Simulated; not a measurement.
# Magnetic order in a calculation of EuNi₅As₃

EuNi₅As₃ in the orthorhombic space group Cmcm. Collinear spins, PBEsol+U. Red arrows stand for moments up, blue ones for moments down; the arrows' direction in space is only a way to draw them. Other atoms are drawn small. Thin lines mark a cell that repeats in the calculation.

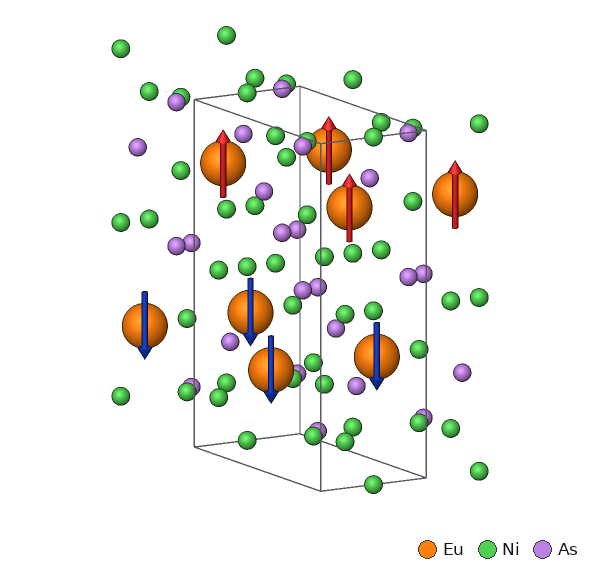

The Eu atoms carry 6.88 μB each, as the program attributes them to the atoms. Counted once each, as many moments point up as down, so the order is antiferromagnetic; the picture shows some atoms more than once. Seen from any one Eu atom, both Eu at 3.71 Å are parallel; all four Eu at 6.33 Å are parallel; all four Eu at 6.51 Å are antiparallel. One run doesn't tell whether another order has a lower energy.

Measured cost: 17 s on 1 × NVIDIA GB200 (shared by up to 2 runs) with 32 threads of Arm Neoverse V2, shared host (SCF, PBEsol+U, spin-polarised, EuNi5As3, 18 atoms, k-mesh 10×10×4, cutoff 420 eV).
